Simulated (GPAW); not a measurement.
# V K ELNES/XANES of VS2 (P-3m1) from DFT

What does one-electron theory with a core hole give for the V K edge of VS2 (P-3m1)?

Main program and level: GPAW 26.7.0; X-ray absorption from dipole matrix elements to empty bands, plane-wave PAW LDA.

### 1. Set-up

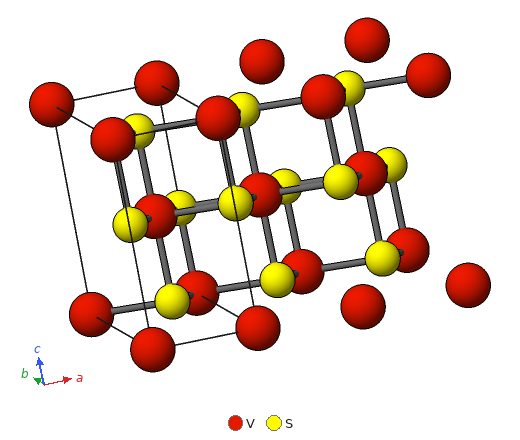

The starting structure, seen slightly off an axis (vanadium red, sulfur yellow). 3×1×1 cells are drawn. Bonds to atoms that aren't drawn are left out. Some periodic images of atoms are drawn too.

### 2. Ground state of the crystal

A plain self-consistent run shows whether there is a gap and which moments survive; both decide the set-up of the core-hole run.

scf.py

```python
import numpy as np
from ase import Atoms
from ase.parallel import parprint, paropen
from gpaw import GPAW, PW, FermiDirac, Mixer, MixerDif, setup_paths
from gpaw.test import gen
setup_paths.insert(0, '.')
gen('V', name='nch1s', xcname='LDA', corehole=(1, 0, 0), write_xml=True)
from gpaw.mpi import world
world.barrier()

atoms = Atoms('V2S4',
    cell=[[1.63483261, 2.83161315, 0],
     [-1.63483261, 2.83161315, 5.93307177],
     [3.26966523, 0, 5.93307177]],
    scaled_positions=[[0, 0, 0],
     [0.5, 0.5, 0.5],
     [0.38031167, 0.286355, 0.95302167],
     [0.88031167, 0.786355, 0.45302167],
     [0.11968834, 0.213645, 0.54697833],
     [0.61968833, 0.713645, 0.04697833]],
    magmoms=[2.0, -2.0, 0.0, 0.0, 0.0, 0.0],
    pbc=True)
atoms.calc = calc = GPAW(legacy_gpaw=True, mode=PW(430, force_complex_dtype=True), xc='LDA', setups={0: 'nch1s'},
    kpts={'size': (4, 4, 4), 'gamma': True}, occupations=FermiDirac(0.05),
    charge=0, mixer=MixerDif(0.05, 8, 50), maxiter=150,
    convergence={'density': 0.0001, 'eigenstates': 1e-6}, txt='scf.txt')
energy = atoms.get_potential_energy() + calc.get_reference_energy()
ef = calc.get_fermi_level()
out = dict(energy=energy, fermi=ef, forces=atoms.get_forces().tolist(), magmoms=atoms.get_magnetic_moments().tolist())
parprint(f'all-electron energy {energy:.4f} eV, Fermi level {ef:.4f} eV')
ev = np.array([[calc.get_eigenvalues(k, s) for k in range(len(calc.get_ibz_k_points()))] for s in range(calc.get_number_of_spins())])
out['homo'], out['lumo'], out['counts'] = ev[ev < ef].max(), ev[ev > ef].min(), sorted(set((ev < ef).sum((0, 2)).tolist()))
out['filled'] = (ev[:, 0] < ef).sum(1).tolist()
import json
with paropen('out.json', 'w') as f:
    json.dump(out, f)
```

On the command line:

```
$ OMP_NUM_THREADS=1 mpirun -n 4 gpaw python scf.py
```

Numbers of over 12 decimals in the logs are rounded to 6 here.

What it wrote:

```text
Input parameters:
  convergence: {density: 0.0001,
                eigenstates: 1e-06}
  kpts: {gamma: True,
         size: (4, 4, 4)}
  maxiter: 150
  mixer: {backend: pulay,
          beta: 0.05,
          method: difference,
          nmaxold: 8,
          weight: 50}
  mode: {ecut: 430.0,
         force_complex_dtype: True,
         name: pw}
  occupations: {fixmagmom: False,
                name: fermi-dirac,
                width: 0.05}
  setups: {0: nch1s}

Initialize ...

[... PAW data sets ...]

Reference energy: -94833.539443  # eV

Spin-polarized calculation.
Initial magnetic moment: 0.000000

[... convergence settings ...]
Symmetries present (total): 2
  [... symmetry matrices ...]

64 k-points: 4 x 4 x 4 Monkhorst-Pack grid + [1/8,1/8,1/8]
36 k-points in the irreducible part of the Brillouin zone
       k-points in crystal coordinates                weights
   0:     0.00000000    0.00000000    0.00000000          1/64
   1:     0.00000000    0.00000000    0.25000000          2/64
   2:     0.00000000    0.00000000    0.50000000          1/64
   3:     0.00000000    0.25000000   -0.25000000          2/64
   4:     0.00000000    0.25000000    0.00000000          2/64
   5:     0.00000000    0.25000000    0.25000000          2/64
   6:     0.00000000    0.25000000    0.50000000          2/64
   7:     0.00000000    0.50000000    0.00000000          1/64
   8:     0.00000000    0.50000000    0.25000000          2/64
   9:     0.00000000    0.50000000    0.50000000          1/64
          ...
  35:     0.50000000    0.50000000    0.50000000          1/64

Wave functions: Plane wave expansion
  Cutoff energy: 430.000 eV
  Number of coefficients (min, max): 2200, 2241
  Pulay-stress correction: 0.000000 eV/Ang^3 (de/decut=0.000000)
  Using FFTW library
  Wavefunction extrapolation:
    Improved wavefunction reuse through dual PAW basis

Occupation numbers: Fermi-Dirac:
  width: 0.0500  # eV

Eigensolver
   Davidson(niter=2)

Densities:
  Coarse grid: 16*35*35 grid
  Fine grid: 32*70*70 grid
  Total Charge: 0.000000

Density mixing:
  Method: difference
  Backend: pulay
  Linear mixing parameter: 0.05
  old densities: 8
  Width of damping distribution: 1.1
  Damping of long wavelength oscillations: 50

[... Hamiltonian set-up ...]
Number of atoms: 6
Number of atomic orbitals: 42
Number of bands in calculation: 34
Number of valence electrons: 50
Bands to converge: occupied

... initialized

Initializing position-dependent things.

Density initialized from atomic densities
Creating initial wave functions:
  34 bands from LCAO basis set

              S
                S
             V

         S
            S

       V

Atomic positions and initial magnetic moments

Positions:
   0 V      0.000000    0.000000    0.000000    ( 0.0000,  0.0000,  2.0000)
   1 V      1.634833    2.831613    5.933072    ( 0.0000,  0.0000, -2.0000)
   2 S      3.269665    1.887742    7.353311    ( 0.0000,  0.0000,  0.0000)
   3 S      1.634833    4.719355    7.353311    ( 0.0000,  0.0000,  0.0000)
   4 S      1.634833    0.943871    4.512833    ( 0.0000,  0.0000,  0.0000)
   5 S     -0.000000    3.775484    4.512833    ( 0.0000,  0.0000,  0.0000)

Unit cell:
           periodic     x           y           z      points  spacing
  1. axis:    yes    1.634833    2.831613    0.000000    16     0.1970
  2. axis:    yes   -1.634833    2.831613    5.933072    35     0.1460
  3. axis:    yes    3.269665    0.000000    5.933072    35     0.1460

  Lengths:   3.269665   6.774367   6.774367
  Angles:   49.415420  76.035170  76.035170

Effective grid spacing dv^(1/3) = 0.1776

iter:   1   -43.190507                   +0.0000
iter:   2   -43.613284   -0.32  -1.30    -0.0000
iter:   3   -43.490968   -1.32  -1.31    +0.0000
iter:   4   -43.409832   -1.88  -1.36    +0.0000
iter:   5   -43.216034   -1.18  -1.42    -0.0000
iter:   6   -43.419590   -1.92  -1.73    -0.0000
iter:   7   -43.092021   -1.57  -1.63    -0.0000
iter:   8   -43.086466   -2.85  -2.42    -0.0000
iter:   9   -43.086698c  -3.63  -2.64    -0.0000
iter:  10   -43.088222c  -3.40  -2.63    -0.0000
iter:  11   -43.084986c  -3.56  -2.59    -0.0000
iter:  12   -43.085366c  -3.99  -3.28    -0.0000
iter:  13   -43.084831c  -4.21  -2.99    -0.0000
iter:  14   -43.084825c  -4.68  -3.68    -0.0000
iter:  15   -43.084817c  -6.19c -3.73    -0.0000
iter:  16   -43.084835c  -5.46  -3.96    -0.0000
iter:  17   -43.084823c  -6.73c -4.15c   -0.0000

Converged after 17 iterations.

Dipole moment: (0.000000, 0.000000, -0.000000) |e|*Ang

Total magnetic moment: (0.000000, 0.000000, -0.000001)
Local magnetic moments:
   0 V  ( 0.000000,  0.000000, -0.000112)
   1 V  ( 0.000000,  0.000000,  0.000111)
   2 S  ( 0.000000,  0.000000,  0.000002)
   3 S  ( 0.000000,  0.000000, -0.000002)
   4 S  ( 0.000000,  0.000000, -0.000002)
   5 S  ( 0.000000,  0.000000,  0.000002)

Energy contributions relative to reference atoms: (reference = -94833.539443)

Kinetic:         +6.406490
Potential:      -12.981092
External:        +0.000000
XC:             -36.842975
Entropy (-ST):   -0.040864
Local:           +0.353186
SIC:             +0.000000
--------------------------
Free energy:    -43.105255
Extrapolated:   -43.084823

Spin contamination: 0.000133 electrons
Showing only first 2 kpts
                      Up                     Down
 Kpt  Band  Eigenvalues  Occupancy  Eigenvalues  Occupancy
  0    23      5.54654    0.98654      5.54654    0.98654
  0    24      5.55058    0.98542      5.55058    0.98542
  0    25      5.84345    0.16192      5.84345    0.16192
  0    26      5.98179    0.01200      5.98179    0.01200

  1    23      4.99429    1.00000      4.99429    1.00000
  1    24      5.09995    1.00000      5.09995    1.00000
  1    25      5.75205    0.54587      5.75205    0.54587
  1    26      6.50843    0.00000      6.50843    0.00000

Fermi level: 5.76125

No gap
No difference between direct/indirect transitions

Forces in eV/Ang:
  0 V     0.00000    0.00000    0.00000
  1 V     0.00000    0.00000    0.00000
  2 S    -0.02243    0.01295   -0.19591
  3 S    -0.02240    0.01293   -0.19605
  4 S     0.02240   -0.01293    0.19605
  5 S     0.02243   -0.01295    0.19591
Scalar-relativistic atomic LDA calculation for V (Vanadium, Z=23)
Core hole in 1s state (1s occupation: 2.0)
600 radial gridpoints.
|------------------------------------------------|
|------------------------------------------------|
[... the atom generator's iteration count ...]

Energy contributions:
-------------------------
Kinetic:     +955.029371
XC:           -43.122236
Potential:  -1858.849044
-------------------------
Total:       -946.941909

state      eigenvalue         ekin         rmax
-----------------------------------------------
1s^2.0 :  -196.597232   257.919670        0.044
2s^2.0 :   -22.085145    45.302139        0.256
2p^6.0 :   -18.478769    44.150141        0.208
3s^2.0 :    -2.565793     9.552670        0.820
3p^6.0 :    -1.615533     8.189495        0.844
3d^3.0 :    -0.197746     4.508086        0.888
4s^2.0 :    -0.178072     0.959169        2.730
4p^0.0 :    -0.056085     0.492748        3.640
-----------------------------------------------
(units: Bohr and Hartree)

Generating PAW setup
Kinetic energy of the core from tauc = 876.584188
Cutoffs:
rc(s)=2.370
rc(p)=2.420
rc(d)=2.210
rc(vbar)=2.310
rc(comp)=2.240
rc(nct)=2.420

Kinetic energy of the core states: 871.344464
Charge: 0.0
Core electrons: 10.0
Valence electrons: 13.0
Pseudo-core charge: 0.000000
Shape function alpha=1.993
Pseudo-electron charge 4.828295
state    eigenvalue         norm
--------------------------------
3s(2) :    -2.565793     0.236428
4s(2) :    -0.178072     1.003464
3p(6) :    -1.615533     0.171625
4p(0) :    -0.056085     0.989693
3d(3) :    -0.197746     0.439587
*d    :     0.802254
--------------------------------

Diagonalizing with gridspacing h=0.050

state   all-electron     PAW
-------------------------------
3s:      -2.565793    -2.566150
3p:      -1.615533    -1.616425
3d:      -0.197746    -0.198316
*f:                    0.067119
-------------------------------
all-electron energy -94876.6243 eV, Fermi level 5.7612 eV
```

Run time: 30 s. Hardware: 4 MPI ranks of Intel Xeon Platinum 8488C (Sapphire Rapids), shared host; peak memory 0.3 GiB.

The mesh shows no gap, so the system is treated as a metal and the core electron is put at the Fermi level (neutral cell).

### 3. Supercell without a hole, the energy reference

The photon energy needs a difference of total energies, so the cell and mesh of the coming hole run are first run without a hole.

scf.py, as its differences from that of step 2:

```diff
@@ -10,16 +10,22 @@
 
-atoms = Atoms('V2S4',
-    cell=[[1.63483261, 2.83161315, 0],
-     [-1.63483261, 2.83161315, 5.93307177],
-     [3.26966523, 0, 5.93307177]],
+atoms = Atoms('V4S8',
+    cell=[[3.26966523, 5.6632263, 0],
+     [6.53933045, 0, 0],
+     [-3.26966523, 0, -5.93307177]],
     scaled_positions=[[0, 0, 0],
-     [0.5, 0.5, 0.5],
-     [0.38031167, 0.286355, 0.95302167],
-     [0.88031167, 0.786355, 0.45302167],
-     [0.11968834, 0.213645, 0.54697833],
-     [0.61968833, 0.713645, 0.04697833]],
-    magmoms=[2.0, -2.0, 0.0, 0.0, 0.0, 0.0],
+     [0.5, 0, 0],
+     [0.5, 0.5, 0],
+     [0, 0.5, 0],
+     [0.33333333, 0.713645, 0.76062333],
+     [0.83333333, 0.713645, 0.76062333],
+     [0.83333333, 0.213645, 0.76062333],
+     [0.33333333, 0.213645, 0.76062333],
+     [0.16666667, 0.786355, 0.23937667],
+     [0.66666667, 0.786355, 0.23937667],
+     [0.66666667, 0.286355, 0.23937667],
+     [0.16666667, 0.286355, 0.23937667]],
+    magmoms=[2.0, 2.0, -2.0, -2.0, 0.0, 0.0, 0.0, 0.0, 0.0, 0.0, 0.0, 0.0],
     pbc=True)
 atoms.calc = calc = GPAW(legacy_gpaw=True, mode=PW(430, force_complex_dtype=True), xc='LDA', setups={0: 'nch1s'},
-    kpts={'size': (4, 4, 4), 'gamma': True}, occupations=FermiDirac(0.05),
+    kpts={'size': (3, 3, 3), 'gamma': True}, occupations=FermiDirac(0.1),
     charge=0, mixer=MixerDif(0.05, 8, 50), maxiter=150,
```

What it wrote:

```text
Input parameters:
  convergence: {density: 0.0001,
                eigenstates: 1e-06}
  kpts: {gamma: True,
         size: (3, 3, 3)}
  maxiter: 150
  mixer: {backend: pulay,
          beta: 0.05,
          method: difference,
          nmaxold: 8,
          weight: 50}
  mode: {ecut: 430.0,
         force_complex_dtype: True,
         name: pw}
  occupations: {fixmagmom: False,
                name: fermi-dirac,
[...]
4s(2) :    -0.178072     1.003464
3p(6) :    -1.615533     0.171625
4p(0) :    -0.056085     0.989693
3d(3) :    -0.197746     0.439587
*d    :     0.802254
--------------------------------

Diagonalizing with gridspacing h=0.050

state   all-electron     PAW
-------------------------------
3s:      -2.565793    -2.566150
3p:      -1.615533    -1.616425
3d:      -0.197746    -0.198316
*f:                    0.067119
-------------------------------
all-electron energy -189753.2361 eV, Fermi level 5.7890 eV
[key lines of the parts left out:]
Converged after 20 iterations.
Dipole moment: (-0.000000, 0.000000, -0.000000) |e|*Ang
Free energy:    -86.326045
Fermi level: 5.78904
```

Run time: 56 s. Hardware: 4 MPI ranks; peak memory 0.43 GiB.

Reference energy: -189753.236 eV with the cores included.

[end of part 1 of 2]

[Banner, clock and machine lines of the logs are left out without a mark of their own.]

[Logs are printed without paths, hosts, clocks, repeated set-up lines and the standing remarks that a program may print on its own settings, such as how far it seeks lower states.]

[Hosts, paths, dates, database ids (printed as entryN), source tags and the programs' standing remarks are cut or masked in the printed files.]

[Lists of maxima count a maximum above −3 eV only where it reaches 4 % of the highest in the window and stands out from its surroundings by 2 % of it (1.5 % where it reaches 55 %); shoulders and weaker maxima are passed over, and of the rest the first, up to two pre-edge ones and the few strongest are named.]
